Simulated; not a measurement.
# How the atoms of MgS vibrate

MgS in the hexagonal space group P6₃mc, a = 3.985 Å and c = 6.359 Å. Drawn are two of the zone-centre modes. The arrows give direction and relative size of each atom's displacement. Modes computed with LDA by linear response, at the computed lattice constants.

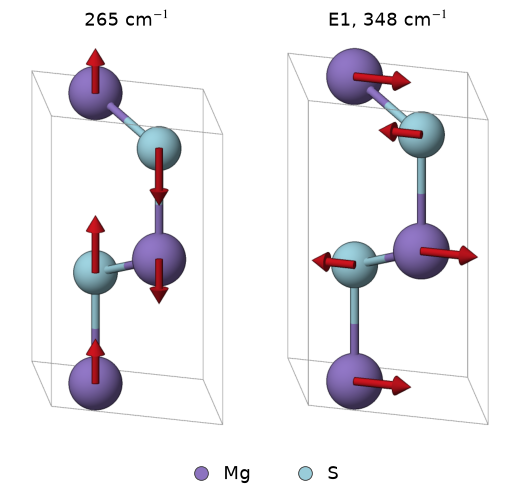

The mode at 265 cm⁻¹: S has 68 % of the kinetic energy. It absorbs no infrared light. The E1 mode at 348 cm⁻¹ is twofold, so the motion can also point elsewhere; in it Mg has 57 % of the kinetic energy. It absorbs infrared light. For polar vibrations these are the transverse frequencies; the longitudinal partner, which the crystal's own electric field lifts, lies higher.

MgS normally takes another structure (Fm3̄m).

Run time: 52 s on 2 threads of Arm Neoverse V1, shared host (DFPT phonons, LDA, MgS, 4 atoms, k-mesh 6×6×4, cutoff 420 eV).
